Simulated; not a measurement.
# TiAl₃: a line through an energy map, part 2 of 2

Aim: follow the energy of TiAl₃ (I4/mmm, No. 139; 4 atoms in the cell) along one coordinate, c/a of the conventional cell, with the other held at volume per atom = 17.64 Å³.

DFT PBE, scalar-relativistic, plane waves, PAW. Earlier steps stand in the parts before.

## Step 7: Grid point (17.64 Å³, 2.365)

input.yaml

```yaml
crystal:
  lattice:
    - [-1.9535183897, 1.9535183897, 4.6210477509]
    - [1.9535183897, -1.9535183897, 4.6210477509]
    - [1.9535183897, 1.9535183897, -4.6210477509]
  atoms:
    - { symbol: Ti, position: [0.0, 0.0, 0.0] }
    - { symbol: Al, position: [0.5, 0.5, 0.0] }
    - { symbol: Al, position: [0.75, 0.25, 0.5] }
    - { symbol: Al, position: [0.25, 0.75, 0.5] }
basis:
  ecutwfc: 520.0
kpoints:
  mp_grid: { grid: [16, 16, 16] }
hamiltonian:
  xc: pbe
  pseudopotentials: { kind: paw, paw: { folder: soft_1 } }
scf:
  occupations: { method: gaussian, width: 0.15 }
output:
  forces: true
  stress: true
  eigenvalues: true
```

On the command line:

```bash
$ dft run input.yaml --threads 2 --pin off --max-ram 4096MiB --backend cpu --events-out ev --progress --plain --runs-dir out
```

Output:

```text
[... 32 lines left out ...]
SCF 1 converged in 7 iterations: F = -4113.524361 eV  dr2 = 7.62e-9
SCF converged after 7 iterations
Free energy (F): -4113.524361 eV
Harris-Foulkes:  -4113.524361 eV  (|F-HF|=5.37e-9)
Internal energy: -4113.505959 eV  (E = F + TS)
E sigma→0 (E₀):  -4113.515160 eV
Entropy (-TS):   -0.018402 eV (-4.600 meV/atom)
Fermi energy:    8.352568 eV
--- Per-component energies (eV) ---
  E_band       = -178.405273
  E_kinetic    = 343.424015
  E_local      = -1309.440168  (includes V_loc(G=0)·N_el)
  E_nonlocal   = 90.915078
  E_hartree    = 555.311297
  E_xc         = -227.314033
  E_vxc        = -230.457216  (∫ρ·V_xc dr)
  E_paw        = -2450.088985  (= ΣΔE_a)
  E_vpaw       = -183.472815  (= ΣTr[D̂ρ^β])
  E_aug_tail   = -0.000026  (compensation charges beyond the density's cutoff)
  E_ewald      = -1116.313137
  E_smearing   = -0.018402  (= −TS)
  E_closure    = -0.000000  (closes the sum)
  Σ components = -4113.524361   (vs F -4113.524361, Δ=0.00e0)
--- Forces (eV/Å), atoms counted from 1 ---
  atom   1  Ti     0.00000000    -0.00000000     0.00000000
  atom   2  Al     0.00000000    -0.00000000     0.00000000
  atom   3  Al    -0.00000000     0.00000000     0.00000000
  atom   4  Al     0.00000000     0.00000000     0.00000000
  max |Σ_I F_I| component: 1.21e-17 eV/Å
--- Stress (GPa, compression-positive) ---
       -5.905906       0.000000      -0.000000
        0.000000      -5.905906       0.000000
        0.000000       0.000000     -12.984504
  P = ⅓ Tr σ = -8.2654 GPa (-82.654 kbar)
--- Band table (eV; the first three rows and the last of 349) ---
  k-point 0: bands = ["-48.3953", "-24.6757", "-24.6757", "-24.6420", "-1.1541", "5.1354", "5.5630", "7.2446", "7.4101", "7.4101", "9.1342", "10.1284", "10.1284", "10.3606", "10.6370"]
  k-point 1: bands = ["-48.3952", "-24.6765", "-24.6764", "-24.6419", "-1.0766", "5.2035", "5.5679", "7.1227", "7.1529", "7.3285", "8.8187", "10.1808", "10.1938", "10.3972", "10.5821"]
  k-point 2: bands = ["-48.3950", "-24.6786", "-24.6782", "-24.6416", "-0.8453", "5.3969", "5.5688", "6.5153", "6.9262", "7.1341", "8.1378", "10.1766", "10.2610", "10.3226", "10.8318"]
  k-point 348: bands = ["-48.3953", "-24.6758", "-24.6758", "-24.6431", "0.1610", "1.1217", "6.7208", "7.6843", "7.6843", "8.1115", "9.0444", "9.0444", "9.1987", "11.1912", "12.2261"]
```

It took 25 s on 2 threads of Arm Neoverse N1, shared host; peak memory 0.71 GiB.

That is 63 meV/atom from the zero.

## Step 8: Changing settings: n_extra_bands 4, ecutwfc left out

input.yaml: that of step 7 with these lines changed.

```diff
@@ -10,4 +10,2 @@
     - { symbol: Al, position: [0.25, 0.75, 0.5] }
-basis:
-  ecutwfc: 520.0
 kpoints:
@@ -19,5 +17,6 @@
   occupations: { method: gaussian, width: 0.15 }
+  n_extra_bands: 4
 output:
   forces: true
+  eigenvalues: true
   stress: true
-  eigenvalues: true
```

On the command line:

```bash
$ dft run input.yaml --threads 2 --pin off --max-ram 4096MiB --backend cpu --events-out ev --progress --plain --runs-dir out
```

Output:

```text
Warning: RAYON_NUM_THREADS=2 ignored (pool sized by the plan → 2); use --threads N
scf.n_extra_bands = 4 over 11 filled bands (N_el = 21.0): the run solves 15 bands
Engine: dft, aarch64-unknown-linux-gnu
Pseudopotentials: kind: paw
Pseudopotential: Ti, paw, valence charge 12, recommended cutoff 420 eV (normal), <dir>
Pseudopotential: Al, paw, valence charge 3, recommended cutoff 420 eV (normal), <dir>
Functional definition: PBE
  parameter kappa = 0.804
  parameter beta = 0.06672455060314922
  exchange = pbe_x(kappa = kappa, mu = beta*pi^2/3)
  correlation = pbe_c(beta = beta)
Crystal: 4 atoms, lattice volume = 70.540 Å³
Basis set: ecut = 420 eV, 1371 PW (Γ), exchange–correlation on 72×72×72 points (8 copies of the dense FFT grid, shifted against one another)
Bands: 15, of which v1, the nominal top of the filled ones, is band 11 counted from 1 (10 counted from 0)
Symmetry: 16 space group operations
Space group: I4/mmm (ITA 139), of the structure as read, at distance tolerance 4.1e-5 Å
k-points: 349 of 4096
Non-local potential: Ti, projectors of the file, l = 0: 3, l = 1: 2, l = 2: 3, l = 3: 1
Non-local potential: Al, projectors of the file, l = 0: 2, l = 1: 2, l = 2: 1
PAW form: soft (Blöchl's): semilocal exchange-correlation on the pseudo side does not see the compensation charge
PAW one-centre angular grid: Ti, 590 points (default); XC on 64 Gauss nodes
PAW one-centre angular grid: Al, 110 points (default); XC on 64 Gauss nodes
Initial density: superposition of atomic densities (chi_scale 0.1, normalization cell, long waves kept (reshape's long-wave potential 0.00 eV rms))
Initial wavefunctions: pseudopotential atomic-orbital guess
Functional: x = pbe(κ = 0.804, μ = 0.2195149727645171), c = pbe(β = 0.06672455060314922)
SCF iter   1: F=—  HF=-4113.762313 eV  |F-HF|=—  |Δ(HF+E_count)|=         —  Δρ=2.69e-2  dr2=6.36e-1  ethr=3.10e-3  ⟨swp⟩=5.1  Hψ=26401  notcnv=0
preconditioner: auto → Kerker (q_TF=auto, 2.229 Å⁻¹)  [metal: Δε(μ)=0.007 eV  Ē_g=5.111 eV  σ=0.150 eV  W_gap=0.03  n_scr=10 (ndim 8)  ℏωp=15.9 eV  f_vac=0.000  D(μ)=1.58/eV (n_scr^D=10)]
SCF iter   2: F=—  HF=-4113.639650 eV  |F-HF|=—  |Δ(HF+E_count)|=   1.23e-1  Δρ=1.70e-2  dr2=2.81e-1  ethr=3.03e-3  ⟨swp⟩=2.0  Hψ=9435  notcnv=0  defer=2
SCF iter   3: F=—  HF=-4113.522749 eV  |F-HF|=—  |Δ(HF+E_count)|=   1.17e-1  Δρ=1.74e-3  dr2=1.96e-3  ethr=1.34e-3  ⟨swp⟩=2.7  Hψ=8829  notcnv=0  defer=3
SCF iter   4: F=—  HF=-4113.522139 eV  |F-HF|=—  |Δ(HF+E_count)|=   6.10e-4  Δρ=3.96e-4  dr2=1.02e-4  ethr=9.33e-6  ⟨swp⟩=2.4  Hψ=8699  notcnv=0  defer=3
SCF iter   5: F=—  HF=-4113.522116 eV  |F-HF|=—  |Δ(HF+E_count)|=   2.29e-5  Δρ=5.31e-5  dr2=3.87e-6  ethr=4.88e-7  ⟨swp⟩=2.0  Hψ=7427  notcnv=0  defer=3
SCF iter   6: F=—  HF=-4113.522126 eV  |F-HF|=—  |Δ(HF+E_count)|=   1.01e-5  Δρ=1.28e-5  dr2=1.51e-7  ethr=1.84e-8  ⟨swp⟩=2.2  Hψ=6481  notcnv=0  defer=6
SCF iter   7: F=-4113.522126 eV  HF=-4113.522126 eV  |F-HF|=7.12e-9  |Δ(HF+E_count)|=   1.57e-8  Δρ=2.96e-6  dr2=9.43e-9  ethr=4.76e-10  ⟨swp⟩=4.3  Hψ=16494  notcnv=0
the search or the solves at the SCF's close seem to have found levels that the self-consistency loop had missed (the run counts 1). By its estimate they hold under 1e-12 electrons; where the run keeps them, the occupations were computed again with them
SCF 1 converged in 7 iterations: F = -4113.522126 eV  dr2 = 9.43e-9
SCF converged after 7 iterations
Free energy (F): -4113.522126 eV
Harris-Foulkes:  -4113.522126 eV  (|F-HF|=7.12e-9)
Internal energy: -4113.503724 eV  (E = F + TS)
E sigma→0 (E₀):  -4113.512925 eV
Entropy (-TS):   -0.018402 eV (-4.601 meV/atom)
Fermi energy:    8.352765 eV
--- Per-component energies (eV) ---
  E_band       = -178.398608
  E_kinetic    = 343.405784
  E_local      = -1309.401485  (includes V_loc(G=0)·N_el)
  E_nonlocal   = 90.896042
  E_hartree    = 555.280522
  E_xc         = -227.311140
  E_vxc        = -230.454397  (∫ρ·V_xc dr)
  E_paw        = -2450.060236  (= ΣΔE_a)
  E_vpaw       = -183.409402  (= ΣTr[D̂ρ^β])
  E_aug_tail   = -0.000074  (compensation charges beyond the density's cutoff)
  E_ewald      = -1116.313137
  E_smearing   = -0.018402  (= −TS)
  E_closure    = -0.000000  (closes the sum)
  Σ components = -4113.522126   (vs F -4113.522126, Δ=0.00e0)
--- Forces (eV/Å), atoms counted from 1 ---
  atom   1  Ti     0.00000000     0.00000000     0.00000000
  atom   2  Al     0.00000000     0.00000000     0.00000000
  atom   3  Al     0.00000000     0.00000000     0.00000000
  atom   4  Al     0.00000000     0.00000000     0.00000000
  max |Σ_I F_I| component: 8.67e-18 eV/Å
--- Stress (GPa, compression-positive) ---
       -5.899290       0.000000      -0.000000
        0.000000      -5.899290      -0.000000
        0.000000       0.000000     -12.976232
  P = ⅓ Tr σ = -8.2583 GPa (-82.583 kbar)
--- Band table (eV; the first three rows and the last of 349) ---
  k-point 0: bands = ["-48.3947", "-24.6754", "-24.6754", "-24.6417", "-1.1538", "5.1356", "5.5634", "7.2448", "7.4103", "7.4103", "9.1343", "10.1289", "10.1289", "10.3608", "10.6374"]
  k-point 1: bands = ["-48.3946", "-24.6761", "-24.6760", "-24.6416", "-1.0763", "5.2037", "5.5683", "7.1229", "7.1532", "7.3288", "8.8189", "10.1812", "10.1943", "10.3975", "10.5823"]
  k-point 2: bands = ["-48.3944", "-24.6782", "-24.6779", "-24.6413", "-0.8451", "5.3971", "5.5691", "6.5156", "6.9265", "7.1345", "8.1380", "10.1768", "10.2613", "10.3230", "10.8320"]
  k-point 348: bands = ["-48.3947", "-24.6755", "-24.6755", "-24.6428", "0.1613", "1.1219", "6.7209", "7.6847", "7.6847", "8.1117", "9.0446", "9.0446", "9.1989", "11.1915", "12.2264"]
```

Run time: 26 s. Hardware: 2 threads of Arm Neoverse N1, shared host; peak memory 0.58 GiB.

```
    run     ending  energy change  pressure (GPa)  gap (eV)  force (eV/Å)  cycles  time
 step 7  converged              0            -8.3      0.00          0.00       7  25 s
variant  converged  +0.6 meV/atom            -8.3      0.00          0.00       7  26 s
```

Changing the cutoff moves the energy by +0.6 meV/atom.

## Step 9: Point (17.64 Å³, 2.429)

input.yaml: that of step 7 with these lines changed.

```diff
@@ -2,5 +2,5 @@
   lattice:
-    - [-1.9535183897, 1.9535183897, 4.6210477509]
-    - [1.9535183897, -1.9535183897, 4.6210477509]
-    - [1.9535183897, 1.9535183897, -4.6210477509]
+    - [-1.9362117598, 1.9362117598, 4.7040264705]
+    - [1.9362117598, -1.9362117598, 4.7040264705]
+    - [1.9362117598, 1.9362117598, -4.7040264705]
   atoms:
```

On the command line:

```bash
$ dft run input.yaml --threads 2 --pin off --max-ram 4096MiB --backend cpu --events-out ev --progress --plain --runs-dir out
```

Output:

```text
Warning: RAYON_NUM_THREADS=2 ignored (pool sized by the plan → 2); use --threads N
Engine: dft, aarch64-unknown-linux-gnu
Pseudopotentials: kind: paw
Pseudopotential: Ti, paw, valence charge 12, recommended cutoff 420 eV (normal), <dir>
Pseudopotential: Al, paw, valence charge 3, recommended cutoff 420 eV (normal), <dir>
Functional definition: PBE
  parameter kappa = 0.804
  parameter beta = 0.06672455060314922
  exchange = pbe_x(kappa = kappa, mu = beta*pi^2/3)
  correlation = pbe_c(beta = beta)
Crystal: 4 atoms, lattice volume = 70.540 Å³
Basis set: ecut = 520 eV, 1897 PW (Γ), exchange–correlation on 90×90×90 points (8 copies of the dense FFT grid, shifted against one another)
Bands: 15, of which v1, the nominal top of the filled ones, is band 11 counted from 1 (10 counted from 0)
Symmetry: 16 space group operations
Space group: I4/mmm (ITA 139), of the structure as read, at distance tolerance 4.1e-5 Å
k-points: 349 of 4096
Non-local potential: Ti, projectors of the file, l = 0: 3, l = 1: 2, l = 2: 3, l = 3: 1
Non-local potential: Al, projectors of the file, l = 0: 2, l = 1: 2, l = 2: 1
PAW form: soft (Blöchl's): semilocal exchange-correlation on the pseudo side does not see the compensation charge
PAW one-centre angular grid: Ti, 590 points (default); XC on 64 Gauss nodes
PAW one-centre angular grid: Al, 110 points (default); XC on 64 Gauss nodes
Initial density: superposition of atomic densities (chi_scale 0.1, normalization cell, long waves kept (reshape's long-wave potential 0.00 eV rms))
Initial wavefunctions: pseudopotential atomic-orbital guess
Functional: x = pbe(κ = 0.804, μ = 0.2195149727645171), c = pbe(β = 0.06672455060314922)
SCF iter   1: F=—  HF=-4113.699784 eV  |F-HF|=—  |Δ(HF+E_count)|=         —  Δρ=2.69e-2  dr2=6.68e-1  ethr=3.10e-3  ⟨swp⟩=5.2  Hψ=26541  notcnv=0
preconditioner: auto → Kerker (q_TF=auto, 2.229 Å⁻¹)  [metal: Δε(μ)=0.004 eV  Ē_g=5.109 eV  σ=0.150 eV  W_gap=0.02  n_scr=10 (ndim 8)  ℏωp=15.9 eV  f_vac=0.000  D(μ)=1.48/eV (n_scr^D=10)]
SCF iter   2: F=—  HF=-4113.572953 eV  |F-HF|=—  |Δ(HF+E_count)|=   1.27e-1  Δρ=1.70e-2  dr2=2.93e-1  ethr=3.10e-3  ⟨swp⟩=2.0  Hψ=9456  notcnv=0  defer=4
SCF iter   3: F=—  HF=-4113.454286 eV  |F-HF|=—  |Δ(HF+E_count)|=   1.19e-1  Δρ=1.76e-3  dr2=1.87e-3  ethr=1.40e-3  ⟨swp⟩=2.6  Hψ=8786  notcnv=0  defer=5
SCF iter   4: F=—  HF=-4113.453772 eV  |F-HF|=—  |Δ(HF+E_count)|=   5.14e-4  Δρ=4.10e-4  dr2=1.15e-4  ethr=8.92e-6  ⟨swp⟩=2.4  Hψ=8788  notcnv=0  defer=5
SCF iter   5: F=—  HF=-4113.453744 eV  |F-HF|=—  |Δ(HF+E_count)|=   2.78e-5  Δρ=5.67e-5  dr2=4.56e-6  ethr=5.47e-7  ⟨swp⟩=2.0  Hψ=7384  notcnv=0  defer=5
SCF iter   6: F=—  HF=-4113.453760 eV  |F-HF|=—  |Δ(HF+E_count)|=   1.56e-5  Δρ=1.57e-5  dr2=2.24e-7  ethr=2.17e-8  ⟨swp⟩=2.2  Hψ=6449  notcnv=0  defer=9
SCF iter   7: F=-4113.453760 eV  HF=-4113.453760 eV  |F-HF|=2.24e-9  |Δ(HF+E_count)|=   2.81e-8  Δρ=2.35e-6  dr2=4.25e-9  ethr=4.76e-10  ⟨swp⟩=5.1  Hψ=22270  notcnv=0
SCF 1 converged in 7 iterations: F = -4113.453760 eV  dr2 = 4.25e-9
SCF converged after 7 iterations
Free energy (F): -4113.453760 eV
Harris-Foulkes:  -4113.453760 eV  (|F-HF|=2.24e-9)
Internal energy: -4113.436534 eV  (E = F + TS)
E sigma→0 (E₀):  -4113.445147 eV
Entropy (-TS):   -0.017225 eV (-4.306 meV/atom)
Fermi energy:    8.354423 eV
--- Per-component energies (eV) ---
  E_band       = -178.411591
  E_kinetic    = 343.537079
  E_local      = -1313.389823  (includes V_loc(G=0)·N_el)
  E_nonlocal   = 91.069033
  E_hartree    = 557.198233
  E_xc         = -227.339663
  E_vxc        = -230.484640  (∫ρ·V_xc dr)
  E_paw        = -2450.148417  (= ΣΔE_a)
  E_vpaw       = -183.540189  (= ΣTr[D̂ρ^β])
  E_aug_tail   = -0.000024  (compensation charges beyond the density's cutoff)
  E_ewald      = -1114.362952
  E_smearing   = -0.017225  (= −TS)
  E_closure    = 0.000000  (closes the sum)
  Σ components = -4113.453760   (vs F -4113.453760, Δ=0.00e0)
--- Forces (eV/Å), atoms counted from 1 ---
  atom   1  Ti     0.00000000     0.00000000    -0.00000000
  atom   2  Al     0.00000000     0.00000000    -0.00000000
  atom   3  Al     0.00000000    -0.00000000     0.00000000
  atom   4  Al    -0.00000000     0.00000000    -0.00000000
  max |Σ_I F_I| component: 3.47e-18 eV/Å
--- Stress (GPa, compression-positive) ---
       -4.204343       0.000000       0.000000
        0.000000      -4.204343       0.000000
        0.000000      -0.000000     -15.152817
  P = ⅓ Tr σ = -7.8538 GPa (-78.538 kbar)
--- Band table (eV; the first three rows and the last of 349) ---
  k-point 0: bands = ["-48.3903", "-24.6628", "-24.6628", "-24.6546", "-1.1605", "4.9207", "5.4088", "7.2795", "7.4958", "7.4958", "9.1592", "10.2605", "10.2605", "10.5124", "10.6701"]
  k-point 1: bands = ["-48.3902", "-24.6637", "-24.6635", "-24.6545", "-1.0816", "4.9919", "5.4242", "7.1912", "7.2056", "7.3902", "8.8593", "10.2921", "10.3173", "10.4122", "10.6896"]
  k-point 2: bands = ["-48.3900", "-24.6660", "-24.6656", "-24.6541", "-0.8462", "5.1952", "5.4576", "6.5899", "6.9711", "7.1355", "8.1897", "10.1968", "10.3475", "10.4259", "10.8468"]
  k-point 348: bands = ["-48.3903", "-24.6629", "-24.6629", "-24.6556", "0.0733", "1.0961", "6.8154", "7.8141", "7.8141", "8.0669", "9.0687", "9.0687", "9.2127", "11.1727", "12.2700"]
```

Run time: 26 s. Hardware: 2 threads of Arm Neoverse N1, shared host; peak memory 0.71 GiB.

Energy on the map's scale: 81 meV/atom.

## Step 10: Results

The summary covers parts 1 to 2.

| c/a of the conventional cell | step | energy (meV/atom) | slope (meV/atom per unit) | pressure (GPa) |
| --- | --- | --- | --- | --- |
| 2.070 | 3 | 83 | −369 | −8.52 |
| 2.126 | 4 | 66 | −253 | −8.67 |
| 2.183 | 5 | 55 | −134 | −8.73 |
| 2.242 | – | 50 | −14 | −8.70 |
| 2.303 | 6 | 53 | 104 | −8.54 |
| 2.365 | 7 | 63 | 220 | −8.27 |
| 2.429 | 9 | 81 | 331 | −7.85 |

Energies count from the relaxed crystal. Rows without a step come from runs not printed here or follow by symmetry. Slopes come from the forces (and the stress, where the cell changes), not from differences of energies.

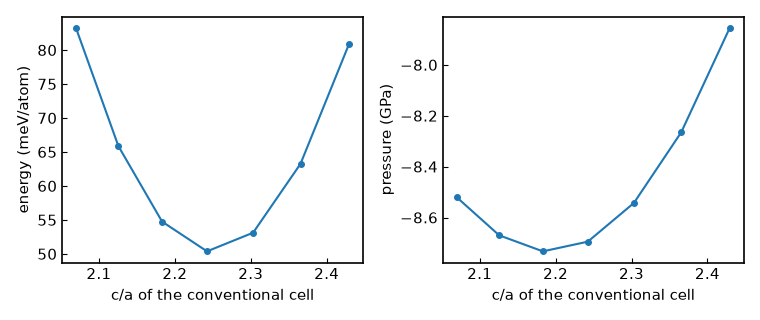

Energy and pressure along the line.

```
                                                                run        outcome
step 8, run with n_extra_bands 4, ecutwfc left out (against step 7)  +0.6 meV/atom
```

What this shows: Of the points computed the energy is lowest at 2.242, 50 meV/atom from the zero. Energies and slopes round the minimum, fitted together, put the minimum at 2.2497, with a curvature of about 2000 meV/atom per (unit)². The highest point computed, at 2.070, lies 33 meV/atom above the lowest. This is one cut through a surface in two coordinates; the map's lowest point lies off it.
